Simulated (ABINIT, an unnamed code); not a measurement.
# RbH (Fm-3m): Bethe-Salpeter spectra with ABINIT, part 3 of 3

Aim: the absorption spectrum of RbH (Fm-3m) with electron-hole interaction, and what each part of the kernel does.

ABINIT 10.8.3.22 (patched build) and the unnamed code; LDA and many-body steps on it, plane waves. Known limits of the many-body steps: not at the basis limit; no spin-orbit coupling; bindings not settled in the k mesh.

So far. Step 9 (Dielectric constant by perturbation theory): The field response gives a mean ε∞ of 3.00, which the model screening below takes as its input. Step 11 (Empty states on the mesh, 6×6×6 mesh, 19 bands): On this mesh the gap is 2.593 eV.

The database entry behind the starting cell differs from later determinations by our own check (0.1 to 0.3 % short, probably kX units), so it need not match the best structure at ambient conditions.

## Step 12: Denser, shifted k mesh (6×6×6)

This step: Bethe-Salpeter equation on LDA with a scissors shift, plane waves, norm-conserving pseudopotentials.

Input file run.abi:

```
acell 3*1.0 Angstrom
rprim 
  0.000000000000 3.018500000000 3.018500000000
  3.018500000000 0.000000000000 3.018500000000
  3.018500000000 3.018500000000 0.000000000000
ntypat 2
znucl 37 1
natom 2
typat 1 2
xred 
  0.000000000000 0.000000000000 0.000000000000
  0.500000000000 0.500000000000 0.500000000000
pp_dirpath "pseudos"
pseudos "Rb.upf, H.upf"
ecut 31
ngkpt 6 6 6
nshiftk 1
shiftk 0.11 0.21 0.31
kptopt 3
chksymbreak 0
istwfk *1
occopt 1
irdwfk 1
optdriver 99
bs_calctype 1
mbpt_sciss 2.432 eV
bs_loband 4
nband 9
bs_exchange_term 1
bs_coulomb_term 21
bs_coupling 0
bs_algorithm 2
bs_freq_mesh 0 11 0.1 eV
zcut 0.15 eV
ecuteps 3
ecutwfn 15.5
inclvkb 2
mdf_epsinf 3
irdden 1
bs_haydock_niter 300
bs_haydock_tol -0.02 0
indata_prefix "in"
outdata_prefix "out"
tmpdata_prefix "tmp"
```

Started as:

```bash
$ abinit run.abi > log
```

Numbers of over 12 decimals in the logs are rounded to 6 here.

Output:

```text
.Version 10.8.3.22 of ABINIT. v10.8.2 released Aug 2026.

 Symmetries : space group Fm -3 m (#225); Bravais cF (face-center cubic)
[... echo of the input left out ...]
== DATASET  1 ==================================================================
-   mpi_nproc: 1, omp_nthreads: -1 (-1 if OMP is not activated)

--- !DatasetInfo
iteration_state: {dtset: 1, }
dimensions: {natom: 2, nkpt: 216, mband: 9, nsppol: 1, nspinor: 1, nspden: 1, mpw: 1096, }
cutoff_energies: {ecut:  15.5, pawecutdg:  -1.0, }
[...]
0.1000   2.7092   0.0027   2.1415   0.0006   2.4619   0.0014
   0.2000   2.7119   0.0055   2.1421   0.0013   2.4634   0.0029
[...]
0.8000   2.7691   0.0242   2.1551   0.0053   2.4927   0.0121
   0.9000   2.7863   0.0281   2.1589   0.0060   2.5013   0.0138

== END DATASET(S) ==============================================================
================================================================================

 -outvars: echo values of variables after computation  --------
           etotal      0.0000000000E+00
            nband           9
             nkpt         216
          spgroup         225
 [... the other variables as echoed above ...]

 Calculation completed.
```

This step gave:

* direct gap of the transition levels: 5.025 eV
* transitions in the window: 1728
* Coulomb term of one mesh cell: 0.5983 eV

## Step 13: Empty states on the mesh, 6×6×6 mesh, 19 bands

This step: DFT, LDA, plane waves, norm-conserving pseudopotentials.

run.abi: that of step 12 with these lines changed.

```diff
@@ -20,23 +20,10 @@
 chksymbreak 0
+iscf -2
+irdden 1
 istwfk *1
-occopt 1
-irdwfk 1
-optdriver 99
-bs_calctype 1
-mbpt_sciss 2.432 eV
-bs_loband 4
-nband 9
-bs_exchange_term 1
-bs_coulomb_term 21
-bs_coupling 0
-bs_algorithm 2
-bs_freq_mesh 0 11 0.1 eV
-zcut 0.15 eV
-ecuteps 3
-ecutwfn 15.5
-inclvkb 2
-mdf_epsinf 3
-irdden 1
-bs_haydock_niter 300
-bs_haydock_tol -0.02 0
+nband 19
+nbdbuf 4
+tolwfr 1e-09
+nstep 60
+prtvol 0
 indata_prefix "in"
```

Started as:

```bash
$ abinit run.abi > log
```

Output:

```text
.Version 10.8.3.22 of ABINIT. v10.8.2 released Aug 2026.

 Symmetries : space group Fm -3 m (#225); Bravais cF (face-center cubic)
[... echo of the input left out ...]
== DATASET  1 ==================================================================
-   mpi_nproc: 1, omp_nthreads: -1 (-1 if OMP is not activated)

--- !DatasetInfo
iteration_state: {dtset: 1, }
dimensions: {natom: 2, nkpt: 216, mband: 19, nsppol: 1, nspinor: 1, nspden: 1, mpw: 3080, }
cutoff_energies: {ecut:  31.0, pawecutdg:  -1.0, }
[...]
-0.98066   -0.38885   -0.38858   -0.38853   -0.09267    0.21750    0.21937    0.22272
   0.22307    0.28637    0.29042    0.36967    0.39566    0.39756    0.40281    0.67638
   0.68073    0.68904    0.73617
 prteigrs : prtvol=0 or 1, do not print more k-points.

== END DATASET(S) ==============================================================
================================================================================

 -outvars: echo values of variables after computation  --------
            nband          19
             nkpt         216
          spgroup         225
 [... the other variables as echoed above ...]

 Calculation completed.
```

This step gave:

* gap: 2.593 eV
* k of the valence top: -0.4817, 0.035, 0.0517
* k of the conduction bottom: -0.4817, 0.035, 0.0517
* least direct gap: 2.593 eV
* k points computed: 216
* lowest point of the top converged band, above the valence top: 11.53 eV

On this mesh the gap is 2.593 eV.

## Step 14: Denser, shifted k mesh (6×6×6)

This step: Bethe-Salpeter equation on LDA with a scissors shift, plane waves, norm-conserving pseudopotentials.

run.abi: that of step 13 with these lines changed.

```diff
@@ -20,10 +20,23 @@
 chksymbreak 0
-iscf -2
+istwfk *1
+occopt 1
+irdwfk 1
+optdriver 99
+bs_calctype 1
+mbpt_sciss 2.432 eV
+bs_loband 4
+nband 9
+bs_exchange_term 1
+bs_coulomb_term 21
+bs_coupling 0
+bs_algorithm 2
+bs_freq_mesh 0 11 0.1 eV
+zcut 0.15 eV
+ecuteps 3
+ecutwfn 15.5
+inclvkb 2
+mdf_epsinf 3
 irdden 1
-istwfk *1
-nband 19
-nbdbuf 4
-tolwfr 1e-09
-nstep 60
-prtvol 0
+bs_haydock_niter 300
+bs_haydock_tol -0.02 0
 indata_prefix "in"
```

Started as:

```bash
$ abinit run.abi > log
```

Output:

```text
.Version 10.8.3.22 of ABINIT. v10.8.2 released Aug 2026.

 Symmetries : space group Fm -3 m (#225); Bravais cF (face-center cubic)
[... echo of the input left out ...]
== DATASET  1 ==================================================================
-   mpi_nproc: 1, omp_nthreads: -1 (-1 if OMP is not activated)

--- !DatasetInfo
iteration_state: {dtset: 1, }
dimensions: {natom: 2, nkpt: 216, mband: 9, nsppol: 1, nspinor: 1, nspden: 1, mpw: 1096, }
cutoff_energies: {ecut:  15.5, pawecutdg:  -1.0, }
[...]
0.1000   2.7092   0.0027   2.1415   0.0006   2.4619   0.0014
   0.2000   2.7119   0.0055   2.1421   0.0013   2.4634   0.0029
[...]
0.8000   2.7691   0.0242   2.1551   0.0053   2.4927   0.0121
   0.9000   2.7863   0.0281   2.1589   0.0060   2.5013   0.0138

== END DATASET(S) ==============================================================
================================================================================

 -outvars: echo values of variables after computation  --------
           etotal      0.0000000000E+00
            nband           9
             nkpt         216
          spgroup         225
 [... the other variables as echoed above ...]

 Calculation completed.
```

This step gave:

```yaml
direct_gap_of_the_transition_levels: 5.025 eV
transitions_in_the_window: 1728
coulomb_term_of_one_mesh_cell: 0.5983 eV
```

The ε₂ has structure finer than the step of the table below, so its rows give means over 0.5 eV, whole bins alone (the curve runs from 0 to 10.9 eV). Peaks (eV: height): BSE 4.40: 5.33, 4.80: 5.21, 8.20: 2.88; no electron-hole interaction 6.40: 2.70, 7.80: 3.02, 9.20: 2.84, 10.80: 1.20; Kohn-Sham, no shift 3.60: 2.68, 5.40: 2.97, 6.80: 2.88, 8.40: 1.18.

Mean over the three Cartesian directions of q; broadening 0.15 eV; transition window only. Limits: finite bands, cutoff and mesh; no spin-orbit coupling; exciton not shown settled in the k mesh. ε₂ against photon energy; means over each step:

```
photon energy (eV)      BSE  no electron-hole interaction  Kohn-Sham, no shift
               0.5  0.00735                       0.00326               0.0144
               1.0   0.0157                       0.00677               0.0328
               1.5   0.0263                        0.0108               0.0642
               2.0   0.0416                        0.0158                0.152
               2.5   0.0668                        0.0225                0.733
               3.0    0.117                        0.0323                 1.41
               3.5    0.257                        0.0484                 2.50
               4.0     1.24                        0.0808                 2.52
               4.5     4.17                         0.189                 2.32
               5.0     3.87                         0.826                 2.18
               5.5     2.49                          1.59                 2.36
               6.0     2.02                          2.55                 1.15
               6.5     1.51                          2.50                 1.76
               7.0     1.23                          2.25                 2.23
               7.5     1.10                          2.30                 1.09
               8.0     1.90                          2.17                0.895
               8.5     1.48                          1.11                0.991
               9.0    0.533                          1.99                0.440
               9.5    0.444                          2.06                0.205
              10.0    0.589                          1.02               0.0828
              10.5    0.325                         0.930               0.0456
```

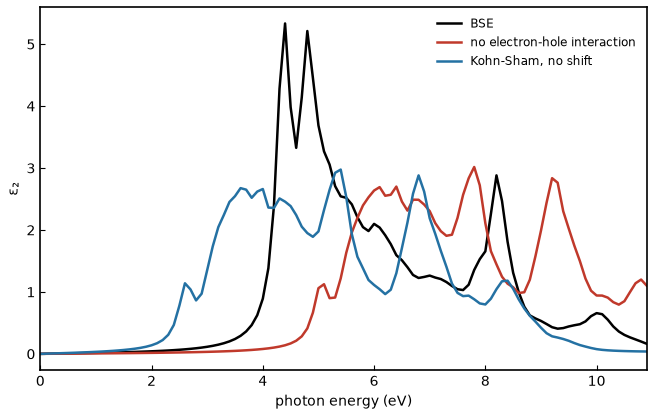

ε₂, plotted against photon energy.

## Step 15: Window without empty bands

run.abi: that of step 14 with these lines changed.

```diff
@@ -15,6 +15,6 @@
 ecut 31
-ngkpt 6 6 6
+ngkpt 4 4 4
 nshiftk 1
-shiftk 0.11 0.21 0.31
-kptopt 3
+shiftk 0 0 0
+kptopt 1
 chksymbreak 0
@@ -27,16 +27,13 @@
 bs_loband 4
-nband 9
+nband 5
 bs_exchange_term 1
-bs_coulomb_term 21
+bs_coulomb_term 11
 bs_coupling 0
-bs_algorithm 2
-bs_freq_mesh 0 11 0.1 eV
+bs_algorithm 1
+bs_freq_mesh 0 8 0.05 eV
 zcut 0.15 eV
-ecuteps 3
+ecuteps 3.6
 ecutwfn 15.5
 inclvkb 2
-mdf_epsinf 3
-irdden 1
-bs_haydock_niter 300
-bs_haydock_tol -0.02 0
+irdscr 1
 indata_prefix "in"
```

Started as:

```bash
$ abinit run.abi > log
```

Output:

```text
.Version 10.8.3.22 of ABINIT. v10.8.2 released Aug 2026.

 Symmetries : space group Fm -3 m (#225); Bravais cF (face-center cubic)
================================================================================
 Values of the parameters that define the memory need of the present run
     intxc =       0    ionmov =       0      iscf =       7    lmnmax =       6
     lnmax =       6     mgfft =      30  mpssoang =       3    mqgrid =    3001
     natom =       2  nloc_mem =       1    nspden =       1   nspinor =       1
    nsppol =       1      nsym =      48    n1xccc =    2501    ntypat =       2
    occopt =       1   xclevel =       1
-    mband =           5        mffmem =           1         mkmem =           8
       mpw =        1106          nfft =       27000          nkpt =           8
================================================================================
  Rough estimation (10% accuracy) of disk space for files :
================================================================================

--------------------------------------------------------------------------------
------------- Echo of variables that govern the present computation ------------
--------------------------------------------------------------------------------
 -outvars: echo values of preprocessed input variables --------
            acell      1.8897261259E+00  1.8897261259E+00  1.8897261259E+00 Bohr

     bs_algorithm           1
     bs_freq_mesh      0.00000000E+00  2.93994577E-01  1.83746611E-03 Hartree
        bs_loband           4
      chksymbreak           0
             ecut      1.55000000E+01 Hartree
          ecuteps      3.60000000E+00 Hartree
          ecutwfn      1.55000000E+01 Hartree
-          fftalg         112
           irdscr           1
[...]
--- Pseudopotential description ------------------------------------------------
- Rb Generated using ONCVPSP code by D. R. Hamann
- 37.00000   9.00000  180309                  znucl, zion, pspdat
12 -1012 2 -1 2226                            pspcod,pspxc,lmax,lloc,mmax
     nproj     2     2     2
  pspatm : epsatm=   34.43095479
         --- l  ekb(1:nproj) -->
[...]
2    1.152608   -1.054299
 pspatm: atomic psp has been read  and splines computed

- H Generated using ONCVPSP code by D. R. Hamann
-  1.00000   1.00000  180309                  znucl, zion, pspdat
12 -1012 1 -1 1180                            pspcod,pspxc,lmax,lloc,mmax
     nproj     2     1     0
  pspatm : epsatm=    0.35439867
         --- l  ekb(1:nproj) -->
             0   -1.665338   -0.519510
             1   -0.275071
 pspatm: atomic psp has been read  and splines computed

   3.47853535E+02                                ecore*ucvol(ha*bohr**3)
--------------------------------------------------------------------------------

 ==== K-mesh for the wavefunctions ====
 Number of points in the irreducible wedge :     8
 Reduced coordinates and weights :

     1)     0.00000000E+00  0.00000000E+00  0.00000000E+00       0.01563
     2)     2.50000000E-01  0.00000000E+00  0.00000000E+00       0.12500
     3)     5.00000000E-01  0.00000000E+00  0.00000000E+00       0.06250
[...]
Together with 48 symmetry operations and time-reversal symmetry
 yields    64 points in the full Brillouin Zone.

 ==== Q-mesh for the screening function ====
 Number of points in the irreducible wedge :     8
 Reduced coordinates and weights :

[...]
7)     5.00000000E-01  5.00000000E-01  0.00000000E+00       0.04688
     8)    -2.50000000E-01  5.00000000E-01  2.50000000E-01       0.09375

 Together with 48 symmetry operations and time-reversal symmetry
 yields    64 points in the full Brillouin Zone.

--- !ERROR
message: |
    BSp%nbnds cannot be smaller than homo
    while BSp%nbnds = 5 and Dtset%nelect =    10.00

--- from the log ---
BSp%nbnds cannot be smaller than homo
    while BSp%nbnds = 5 and Dtset%nelect =    10.00
```

The run stopped with an error.

The program's words: BSp%nbnds cannot be smaller than homo while BSp%nbnds = 5 and Dtset%nelect =    10.00

The fault put into this input: window without empty bands.

## Step 16: The runs together

```
                                   run   mesh  transitions  broadening (eV)  direct gap (eV)  lowest state (eV)  binding (eV)  mesh cell's term (eV)  tallest peak (eV)  height
                              excitons  4×4×4          512             0.15            4.968              4.020         0.948                  0.927               5.30    5.32
            triplet (no exchange term)  4×4×4          256             0.15            4.968              3.978         0.990                  0.927                  -       -
                   beyond Tamm-Dancoff  4×4×4          256             0.15            4.968              4.020         0.948                  0.927               5.35    4.93
RPA with local fields (no direct term)  4×4×4          512             0.15            4.968                  -             -                      -               6.60    6.52
                       model screening  4×4×4          512             0.15            4.968                  -             -                  0.897               5.40    5.58
        denser, shifted k mesh (6×6×6)  6×6×6         1728             0.15            5.025                  -             -                  0.598               4.40    5.33
        denser, shifted k mesh (6×6×6)  6×6×6         1728             0.15            5.025                  -             -                  0.598               4.40    5.33
```

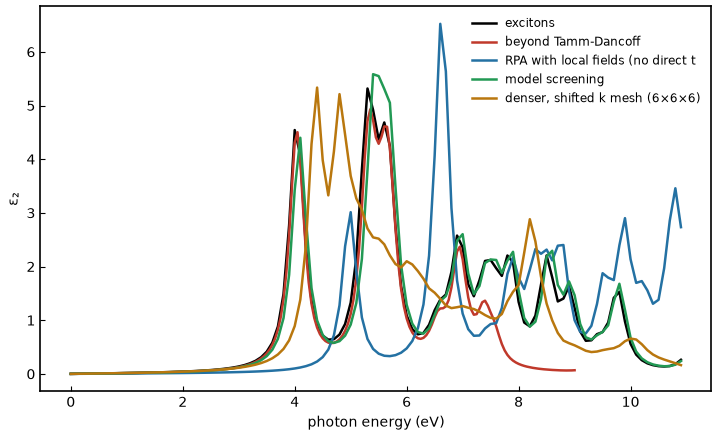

The spectra of the runs.

## Step 17: What came out

| Item | Value |
| --- | --- |
| excitons | lowest state 4.020 eV (not settled in the k mesh) |
| triplet (no exchange term) | lowest state 3.978 eV (not settled in the k mesh) |
| beyond Tamm-Dancoff | lowest state 4.020 eV (not settled in the k mesh) |
| RPA with local fields (no direct term) | tallest peak 6.6 eV |
| model screening | tallest peak 5.4 eV |
| denser, shifted k mesh (6×6×6) | tallest peak 4.4 eV |
| denser, shifted k mesh (6×6×6) | tallest peak 4.4 eV |

**Reading.** On the 4×4×4 mesh the lowest exciton lies at 4.020 eV, 0.948 eV below the direct gap; one cell of the mesh carries a screened Coulomb term of 0.93 eV, so this binding is not shown settled. Triplet (no exchange term), against «excitons (4×4×4)»: the lowest state moves by −0.042 eV (keys changed: nband, bs_exchange_term and bs_freq_mesh). Triplets are dark. Beyond Tamm-Dancoff, against «excitons (4×4×4)»: the lowest state stays within 0.01 eV (keys changed: nband, bs_coupling and bs_freq_mesh). RPA with local fields (no direct term), against «excitons (4×4×4)»: the tallest peak goes from 5.30 eV to 6.60 eV (keys changed: bs_coulomb_term, bs_algorithm, bs_haydock_niter and bs_haydock_tol). Model screening, against «excitons (4×4×4)»: the tallest peak goes from 5.30 eV to 5.40 eV (keys changed: bs_coulomb_term, bs_algorithm, irdscr, mdf_epsinf, irdden, bs_haydock_niter and bs_haydock_tol). Denser, shifted k mesh (6×6×6), against «model screening (4×4×4)»: the tallest peak goes from 5.40 eV to 4.40 eV (keys changed: ngkpt, shiftk, kptopt and ecuteps). Denser, shifted k mesh (6×6×6), against «denser, shifted k mesh (6×6×6)»: the tallest peak stays. For «beyond Tamm-Dancoff» the program prints the energy to 0.01 eV alone, so further digits and smaller shifts mean nothing. A rigid shift treats all transitions alike. In the G0W0 table the openings from the upper filled bands to the empty bands at the same k run from +2.43 to +3.71 eV (median +3.62), where the shift is +2.43 eV, so peaks stand off by such differences. Lines within a few meV of each other can be one level split by numerical noise, or distinct levels. Screening is static and electronic alone, and only transitions inside the band window count. The many-body steps are scalar-relativistic: spin-orbit coupling is not in them.

[Paths, hosts, dates, memory and timing lines, banners, echoed tables and standing remarks are left out of the program output.]

[Logs are printed without paths, hosts, clocks, repeated set-up lines and the standing remarks that a program may print on its own settings, such as how far it seeks lower states.]

[Runs of the session that timed out or met a known fault of the program may be left out.]

[Hosts, paths, dates, database ids (printed as entryN), source tags and the programs' standing remarks are cut or masked in the printed files.]

[G0W0 gaps are taken among the corrected bands and points alone; a level outside them can change the order at an edge.]

[Where the unnamed code stands beside ABINIT at settings called matched, ABINIT's density can come from a denser mesh and the files from another edition; pairs whose starting gaps differed by over 0.03 eV were left out, so agreement reads better than it is.]
